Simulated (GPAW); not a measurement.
Two runs on Diamond (Fd-3m, 2 atoms a cell).

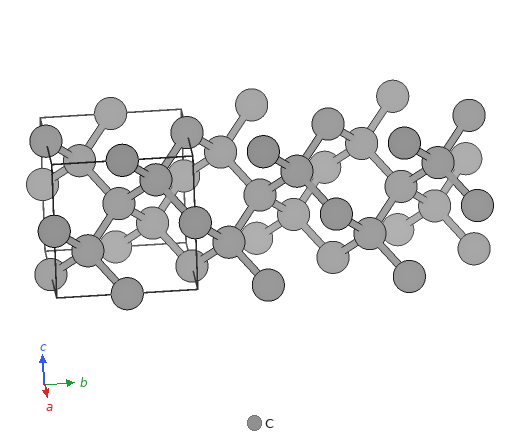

The structure (carbon grey). 1×3×1 conventional cells are drawn. Some periodic images of atoms are drawn too.

```xyz
2
Lattice="0.0000 1.7834 1.7834 1.7834 0.0000 1.7834 1.7834 1.7834 0.0000" Properties=species:S:1:pos:R:3 pbc="T T T"
C     0.0000    0.0000    0.0000
C     0.8917    0.8917    0.8917
```

The cell and positions come from the Crystallography Open Database and are kept as given unless a step says otherwise.

The first (GPAW, G0W0 on LDA, PAW, 8×8×8 mesh, 78 bands, screening to 210 eV, Godby-Needs plasmon pole) moved the gap on the mesh from 4.10 eV to 5.41 eV.

**Question.** What gap does the second give (GPAW, G0W0 on LDA, PAW, 8×8×8 mesh, 78 bands, screening to 210 eV, full frequency, Hilbert transform)?

5.45 eV, that is +0.04 eV from the first. These two treatments agree here; that need not hold for other pole counts or grids.

These stock PAW sets were not made for GW.

In the G0W0 run levels were corrected at 2 k points alone, so a gap called «on the mesh» is the least over those, and an edge elsewhere would be missed.

Measured cost of this study's runs, whether or not they are used above (GPAW, LDA, C, 2 atoms, cutoff 600 eV), all on 8 MPI ranks of Intel Xeon 6975P-C (Granite Rapids), shared host:

| run | k-mesh | bands | screening cutoff | frequencies | wall time |
| --- | --- | --- | --- | --- | --- |
| SCF | 12×12×12 | – | – | – | 2.8 s |
| states at fixed density | 8×8×8 | 178 | – | – | 2.8 s |
| G0W0 | 8×8×8 | 78 | 210 eV | plasmon pole | 24 s |
| G0W0 | 8×8×8 | 78 | 210 eV | full frequency | 57 s |

Each time is that of one step. Some steps read the files of earlier runs, which need not all be listed here.

[Paths, hosts, dates, memory and timing lines, banners, echoed tables and standing remarks are left out of the program output.]

[Logs are printed without paths, hosts, clocks, repeated set-up lines and the standing remarks that a program may print on its own settings, such as how far it seeks lower states.]

[Runs of the session that timed out or met a known fault of the program may be left out.]

[Hosts, paths, dates, database ids (printed as entryN), source tags and the programs' standing remarks are cut or masked in the printed files.]
